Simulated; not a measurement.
# CH5F2NSi: single points with varied inputs, part 2 of 2

Gaussian basis; the settings change from run to run. The steps go on from the part before.

### Step 6. wB97X-V/cc-pVDZ

This run has coordinates scaled by 1.05, density fitting with def2-universal-jkfit.

in.yaml

```yaml
crystal:
  periodic: [false, false, false]
  atoms:
    - {symbol: N, position_ang: [-0.205032, 0.591328, 1.618402]}
    - {symbol: Si, position_ang: [-0.634347, 0.390247, -0.111211]}
    - {symbol: C, position_ang: [0.815455, -0.675294, -1.013158]}
    - {symbol: F, position_ang: [0.940593, -1.954168, -0.360589]}
    - {symbol: F, position_ang: [0.477486, -0.929953, -2.384429]}
    - {symbol: H, position_ang: [-0.192839, -0.220749, 2.293862]}
    - {symbol: H, position_ang: [-0.330671, 1.516512, 2.110194]}
    - {symbol: H, position_ang: [-1.955001, -0.392376, -0.399362]}
    - {symbol: H, position_ang: [-0.687478, 1.809749, -0.751422]}
    - {symbol: H, position_ang: [1.859088, -0.189056, -0.999348]}
basis:
  gaussian: {orbitals: cc-pVDZ, fitting: {mean_field: def2-universal-jkfit}}
hamiltonian: {xc: {name: wB97X-V}}
output: {forces: true}
```

Launch:

```
> dft run in.yaml --threads 4 --pin off --events-out ev --progress --plain --max-ram 10444MiB
```

The program printed, shortened:

```text
Functional definition: wB97X-V
  name "wB97X-V"
  cite "Mardirossian & Head-Gordon, Phys. Chem. Chem. Phys. 16, 9904 (2014) doi:10.1039/C3CP54374A"
  cite "Becke, J. Chem. Phys. 107, 8554 (1997) doi:10.1063/1.475007"
  cite "Vydrov & Van Voorhis, J. Chem. Phys. 133, 244103 (2010) doi:10.1063/1.3521275"
[...]
      + integral(e_c_pw_opposite_spin*poly(b97_u_opposite, cos0, cos1)) + vv10(b, c)
524 factors; integrals over basis functions are off by at most 3.5e-1 eV
524 factors; integrals over basis functions are off by at most 3.5e-7 eV
[...]
mean field -15915.95530343 eV, -584.9005691789 hartree, gradient 2.6e-5 eV, S^2 0.000000; 0 other end points of the search recorded, 0 dependent functions left out
[...]
reference -15915.95530184 eV, -584.9005691205 hartree; 25, 25 occupied and 74, 74 virtual orbitals, 524 factors
Total energy: -15915.95530184 eV, -584.9005691205 hartree
Atom 0 at    -0.205032     0.591328     1.618402 Å, force    -0.269925     0.008453     0.302509 eV/Å
Atom 1 at    -0.634347     0.390247    -0.111211 Å, force     0.229243    -0.253029     0.205401 eV/Å
Atom 2 at     0.815455    -0.675294    -1.013158 Å, force     0.162157    -0.667520    -0.306011 eV/Å
Atom 3 at     0.940593    -1.954168    -0.360589 Å, force    -0.281659     1.904755    -0.996092 eV/Å
Atom 4 at     0.477486    -0.929953    -2.384429 Å, force     0.435432     0.362661     2.123850 eV/Å
Atom 5 at    -0.192839    -0.220749     2.293862 Å, force    -0.109052     1.300572    -1.104026 eV/Å
Atom 6 at    -0.330671     1.516512     2.110194 Å, force     0.107694    -1.501729    -0.807164 eV/Å
Atom 7 at    -1.955001    -0.392376    -0.399362 Å, force     0.900105     0.520685     0.210208 eV/Å
Atom 8 at    -0.687478     1.809749    -0.751422 Å, force     0.076286    -0.974296     0.450823 eV/Å
Atom 9 at     1.859088    -0.189056    -0.999348 Å, force    -1.250281    -0.700553    -0.079498 eV/Å
Dipole moment:    -0.059874     0.454263     0.492978 e Å
```

Run time: 2.3 s. Hardware: 4 threads of AMD EPYC 7B13, shared host.

Largest force 2.198 eV/Å, dipole 3.23 D.

### Step 7. B3LYP/x2c-TZVPPall

Options: charge +1, multiplicity 2, coordinates scaled by 1.12, a grid of angular degree 47, relativity set to none.

in.yaml

```yaml
crystal:
  periodic: [false, false, false]
  atoms:
    - {symbol: N, position_ang: [-0.218701, 0.630749, 1.726295]}
    - {symbol: Si, position_ang: [-0.676637, 0.416264, -0.118625]}
    - {symbol: C, position_ang: [0.869819, -0.720313, -1.080701]}
    - {symbol: F, position_ang: [1.003299, -2.084446, -0.384628]}
    - {symbol: F, position_ang: [0.509318, -0.991950, -2.543390]}
    - {symbol: H, position_ang: [-0.205695, -0.235465, 2.446786]}
    - {symbol: H, position_ang: [-0.352716, 1.617613, 2.250874]}
    - {symbol: H, position_ang: [-2.085334, -0.418535, -0.425986]}
    - {symbol: H, position_ang: [-0.733310, 1.930399, -0.801517]}
    - {symbol: H, position_ang: [1.983027, -0.201659, -1.065971]}
basis:
  gaussian: {orbitals: x2c-TZVPPall, final_grid: {core_spheres: 20, valence_spheres: 16, degree: 47}}
total_charge: 1
magnetization: {spin_polarized: true, initial_magnetization: 1}
hamiltonian: {xc: {name: B3LYP}, pseudopotentials: {relativity: none}}
```

The command is unchanged.

The program printed, shortened:

```text
Functional definition: B3LYP
  name "B3LYP"
  cite "Stephens, Devlin, Chabalowski & Frisch, J. Phys. Chem. 98, 11623 (1994) doi:10.1021/j100096a001"
  cite "Becke, Phys. Rev. A 38, 3098 (1988) doi:10.1103/PhysRevA.38.3098"
  cite "Lee, Yang & Parr, Phys. Rev. B 37, 785 (1988) doi:10.1103/PhysRevB.37.785"
  cite "Vosko, Wilk & Nusair, Can. J. Phys. 58, 1200 (1980) doi:10.1139/p80-159"
[...]
1244 factors; their error is unknown
[...]
mean field -15909.96858980 eV, -584.6805615109 hartree, gradient 4.8e-5 eV, S^2 0.761147; 0 other end points of the search recorded, 0 dependent functions left out
reference -15909.96885134 eV, -584.6805711224 hartree; 25, 24 occupied and 211, 212 virtual orbitals, 1244 factors
WARN: the results are in doubt because the basis set is contracted for relativity, which is off
Total energy: -15909.96885134 eV, -584.6805711224 hartree
In doubt: the basis set is contracted for relativity, which is off
```

Run time: 5.5 s. Hardware: 4 threads of AMD EPYC 7B13, shared host; peak memory 0.76 GiB.

⟨S²⟩ 0.761. The log holds a warning on this run.

### Step 8. B97/def2-TZVPD

Options: atoms shaken by 0.15 Å, density fitting with def2-universal-jkfit, relativity set to none.

in.yaml

```yaml
crystal:
  periodic: [false, false, false]
  atoms:
    - {symbol: N, position_ang: [-0.364968, 0.608407, 1.592024]}
    - {symbol: Si, position_ang: [-0.602243, 0.213412, -0.040202]}
    - {symbol: C, position_ang: [0.997442, -0.441490, -1.171453]}
    - {symbol: F, position_ang: [0.956021, -1.737248, -0.537234]}
    - {symbol: F, position_ang: [0.601581, -0.810567, -2.237121]}
    - {symbol: H, position_ang: [-0.195461, -0.192020, 2.185664]}
    - {symbol: H, position_ang: [-0.513649, 1.444127, 2.138228]}
    - {symbol: H, position_ang: [-1.956949, -0.524791, -0.201946]}
    - {symbol: H, position_ang: [-0.725546, 1.855015, -0.749544]}
    - {symbol: H, position_ang: [1.509379, -0.274316, -1.131386]}
basis:
  gaussian: {orbitals: def2-TZVPD, fitting: {mean_field: def2-universal-jkfit}}
hamiltonian: {xc: {name: B97}, pseudopotentials: {relativity: none}}
```

Launched as before.

The program printed, shortened:

```text
Functional definition: B97
  name "B97"
  cite "Becke, J. Chem. Phys. 107, 8554 (1997) doi:10.1063/1.475007"
[...]
      + integral(e_c_pw_opposite_spin*poly(b97_u_opposite, cos0, cos1, cos2))
524 factors; integrals over basis functions are off by at most 1.6e0 eV
[...]
mean field -15898.82308621 eV, -584.2709718090 hartree, gradient 2.3e-5 eV, S^2 0.000000; 0 other end points of the search recorded, 0 dependent functions left out
reference -15898.82312563 eV, -584.2709732575 hartree; 25, 25 occupied and 217, 217 virtual orbitals, 524 factors
Total energy: -15898.82312563 eV, -584.2709732575 hartree
```

Wall time 4 s (4 threads of AMD EPYC 7B13, shared host).

### Step 9. SVWN5/cc-pVTZ

Options: multiplicity 3.

in.yaml

```yaml
crystal:
  periodic: [false, false, false]
  atoms:
    - {symbol: N, position_ang: [-0.195269, 0.563169, 1.541335]}
    - {symbol: Si, position_ang: [-0.604140, 0.371664, -0.105915]}
    - {symbol: C, position_ang: [0.776624, -0.643137, -0.964912]}
    - {symbol: F, position_ang: [0.895803, -1.861112, -0.343418]}
    - {symbol: F, position_ang: [0.454748, -0.885669, -2.270884]}
    - {symbol: H, position_ang: [-0.183656, -0.210237, 2.184631]}
    - {symbol: H, position_ang: [-0.314925, 1.444298, 2.009709]}
    - {symbol: H, position_ang: [-1.861905, -0.373692, -0.380344]}
    - {symbol: H, position_ang: [-0.654741, 1.723570, -0.715640]}
    - {symbol: H, position_ang: [1.770560, -0.180053, -0.951760]}
basis:
  gaussian: {orbitals: cc-pVTZ}
magnetization: {spin_polarized: true, initial_magnetization: 2}
hamiltonian: {xc: {name: SVWN5}}
output: {forces: true}
```

The command is unchanged.

The program printed, shortened:

```text
Functional definition: SVWN5
  name "SVWN5"
  cite "Dirac, Proc. Camb. Phil. Soc. 26, 376 (1930) doi:10.1017/S0305004100016108"
  cite "Slater, Phys. Rev. 81, 385 (1951) doi:10.1103/PhysRev.81.385"
  cite "Vosko, Wilk & Nusair, Can. J. Phys. 58, 1200 (1980) doi:10.1139/p80-159"
[...]
1206 factors; their error is unknown
[...]
mean field -15830.10647753 eV, -581.7456830176 hartree, gradient 1.8e-5 eV, S^2 2.001808; 4 other end points of the search recorded, 0 dependent functions left out
[...]
reference -15830.10651335 eV, -581.7456843339 hartree; 26, 24 occupied and 198, 200 virtual orbitals, 1206 factors
Total energy: -15830.10651335 eV, -581.7456843339 hartree
Atom 0 at    -0.195269     0.563169     1.541335 Å, force    -0.086435    -0.344909    -0.242281 eV/Å
Atom 1 at    -0.604140     0.371664    -0.105915 Å, force    -0.380588     0.579886    -1.431496 eV/Å
Atom 2 at     0.776624    -0.643137    -0.964912 Å, force     0.039735    -0.969606    -0.104121 eV/Å
Atom 3 at     0.895803    -1.861112    -0.343418 Å, force    -0.041702    -0.043729    -0.480607 eV/Å
Atom 4 at     0.454748    -0.885669    -2.270884 Å, force     0.015719    -0.363589     0.130128 eV/Å
Atom 5 at    -0.183656    -0.210237     2.184631 Å, force     0.175483    -1.301666     0.860177 eV/Å
Atom 6 at    -0.314925     1.444298     2.009709 Å, force     0.092781     1.982187     0.854194 eV/Å
Atom 7 at    -1.861905    -0.373692    -0.380344 Å, force    -0.023470    -0.442136    -0.045538 eV/Å
Atom 8 at    -0.654741     1.723570    -0.715640 Å, force     0.078276     0.301807     0.282514 eV/Å
Atom 9 at     1.770560    -0.180053    -0.951760 Å, force     0.130201     0.601757     0.177029 eV/Å
Dipole moment:     0.153089     0.110892     0.200565 e Å
```

Run time: 3.9 s. Hardware: 4 threads of AMD EPYC 7B13, shared host.

Largest force 2.160 eV/Å, dipole 1.32 D, ⟨S²⟩ 2.002.

### Step 10. wB97X/cc-pVTZ-DK

Options: multiplicity 3, high accuracy.

in.yaml: that of step 9 with these lines changed.

```diff
@@ -14,5 +14,5 @@
 basis:
-  gaussian: {orbitals: cc-pVTZ}
+  gaussian: {orbitals: cc-pVTZ-DK}
 magnetization: {spin_polarized: true, initial_magnetization: 2}
-hamiltonian: {xc: {name: SVWN5}}
-output: {forces: true}
+hamiltonian: {xc: {name: wB97X}}
+accuracy: high
```

The command is unchanged.

The program printed, shortened:

```text
Functional definition: wB97X
  name "wB97X"
  cite "Chai & Head-Gordon, J. Chem. Phys. 128, 084106 (2008) doi:10.1063/1.2834918"
  cite "Becke, J. Chem. Phys. 107, 8554 (1997) doi:10.1063/1.475007"
[...]
  # The coefficients of nought are those of the uniform gas.
[...]
      + exact_x_lr(omega)
[...]
      + integral(e_c_pw_opposite_spin*poly(b97_u_opposite, 1, cos1, cos2, cos3, cos4))
4020 factors; integrals over basis functions are off by at most 1.7e-8 eV
449 factors; integrals over basis functions are off by at most 1.6e-9 eV
[...]
mean field -15937.71769368 eV, -585.7003222698 hartree, gradient 9.0e-8 eV, S^2 2.008227; 4 other end points of the search recorded, 0 dependent functions left out
reference -15937.71769191 eV, -585.7003222045 hartree; 26, 24 occupied and 198, 200 virtual orbitals, 4020 factors
Total energy: -15937.71769191 eV, -585.7003222045 hartree
Relativity: scalar
```

It took 32 s on 4 threads of AMD EPYC 7B13, shared host; peak memory 2.3 GiB.

⟨S²⟩ 2.008.

### Step 11. All runs side by side

```
             level  charge  multiplicity  geometry  functions  energy (eV)    time
   SPW92/def2-SVPD       0             1   relaxed        150   -15823.717  0.85 s
 wB97X/aug-pcseg-2       0             1    shaken        349   -15921.772    16 s
    LC-wPBE/STO-3G       0             1   relaxed         34   -15708.782   0.6 s
  wB97X/def2-TZVPP       0             1    scaled        236   -15920.034    21 s
   wB97X-V/cc-pVDZ       0             1    scaled         99   -15915.955   2.3 s
B3LYP/x2c-TZVPPall       1             2    scaled        236   -15909.969   5.5 s
    B97/def2-TZVPD       0             1    shaken        242   -15898.823     4 s
     SVWN5/cc-pVTZ       0             3   relaxed        224   -15830.107   3.9 s
  wB97X/cc-pVTZ-DK       0             3   relaxed        224   -15937.718    32 s
```

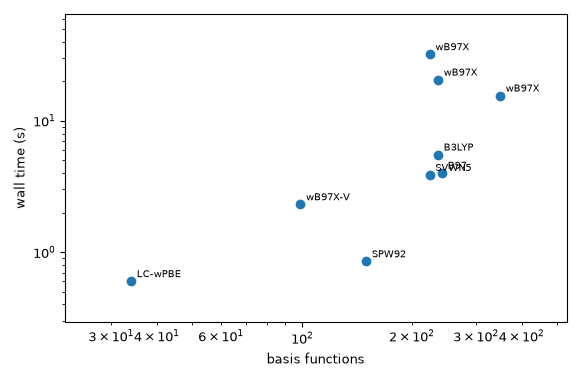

Wall time against the number of basis functions (shared host).

### Step 12. Outcome

What follows sums up all 2 parts.

| quantity | value |
| --- | --- |
| runs | 9 |
| quickest | LC-wPBE/STO-3G, 0.6 s |
| slowest | wB97X/cc-pVTZ-DK, 32 s |
| spread of total energies, same state and geometry | 114.9 eV |
| dipole, same state and geometry | 1.92 to 2.93 D |

**Reading.** wB97X/cc-pVTZ-DK took 53 times as long as LC-wPBE/STO-3G. The jobs differ in tasks and options as well as level. Total energies at one charge and spin differ by 115 eV between levels, so only differences within one level mean anything. At the PBE0-D4/def2-TZVP geometry and in the same state, runs without warnings or point charges leave forces up to 2.32 eV/Å (LC-wPBE/STO-3G), against 7.3 eV/Å where the atoms were moved.
